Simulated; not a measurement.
# Which axis? Three views of SiC

Moissanite (SiC), hexagonal, space group P6₃mc (No. 186), with a = 3.092 Å and c = 5.074 Å. Cell and atoms were relaxed with PBE.

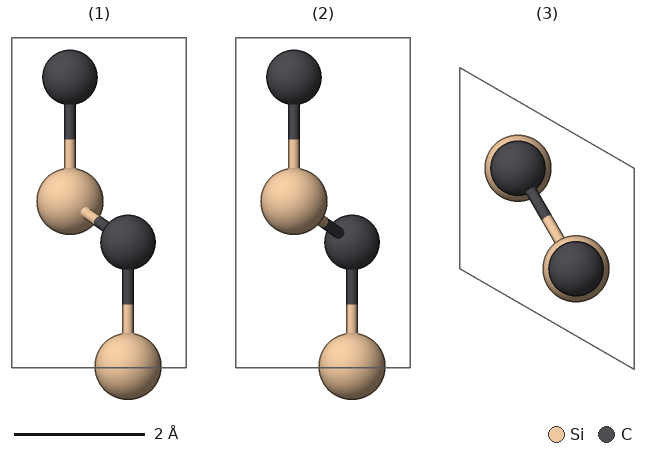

## Questions

1. Which panel looks down c?

## Answers

1. Panel (3). Down c the outline of a hexagonal cell is a rhombus with angles of 60° and 120°, 3.09 Å on a side. The other two show rectangles of 2.68 by 5.07 Å, since a and b make an angle of 120° and so one of them is seen foreshortened.

Atoms that lie behind one another merge in such a view: the 4 balls drawn show at 4 places down a, 4 places down b and 2 places down c.

Measured cost: 2.6 s on 4 threads of Arm Neoverse V2, shared host (cell relaxation, PBE, SiC, 4 atoms, k-mesh 9×9×6, cutoff 420 eV).
